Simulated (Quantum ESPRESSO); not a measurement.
# PtSb seen along its three axes

PtSb (space group P6₃/mmc, No. 194), with a = 4.171 Å and c = 5.507 Å. The picture shows the structure after relaxing cell and atoms with PBE with D3(BJ) dispersion in Quantum ESPRESSO.

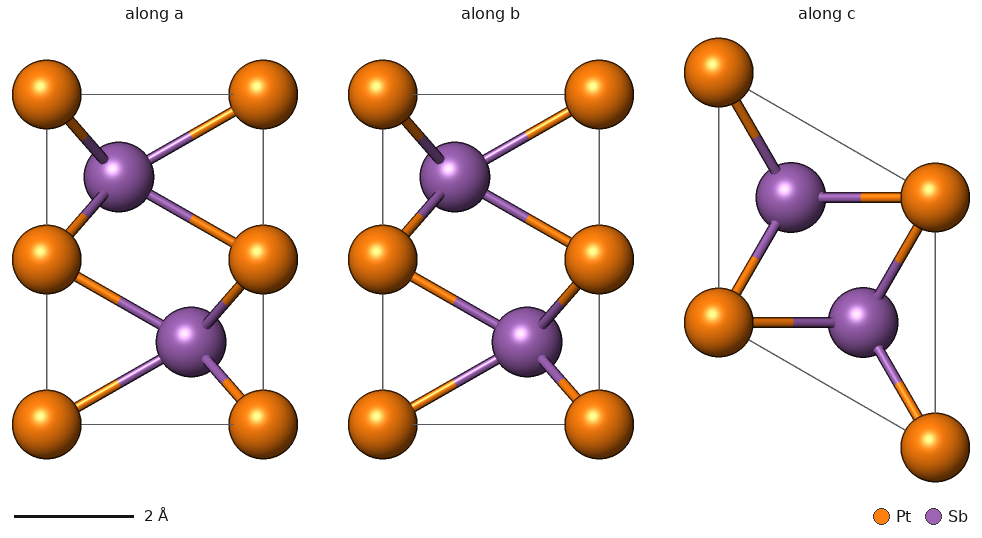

Down c the outline of the cell is a rhombus with angles of 60° and 120°, 4.17 Å on a side. The other two views show the cell's height c = 5.51 Å.

Atoms that lie behind one another merge in such a view: the 14 balls drawn show at 8 places down a, 8 places down b and 6 places down c.

Run time: 4.2 min on 4 MPI ranks of Intel Xeon Platinum 8259CL at 2.50GHz (Skylake/Cascade Lake), shared host (Quantum ESPRESSO's pw.x, cell relaxation, PBE+D3(BJ), SbPt, 4 atoms, k-mesh 9×9×6, cutoff 612.3 eV).

[This study's Quantum ESPRESSO runs used version 7.5.]
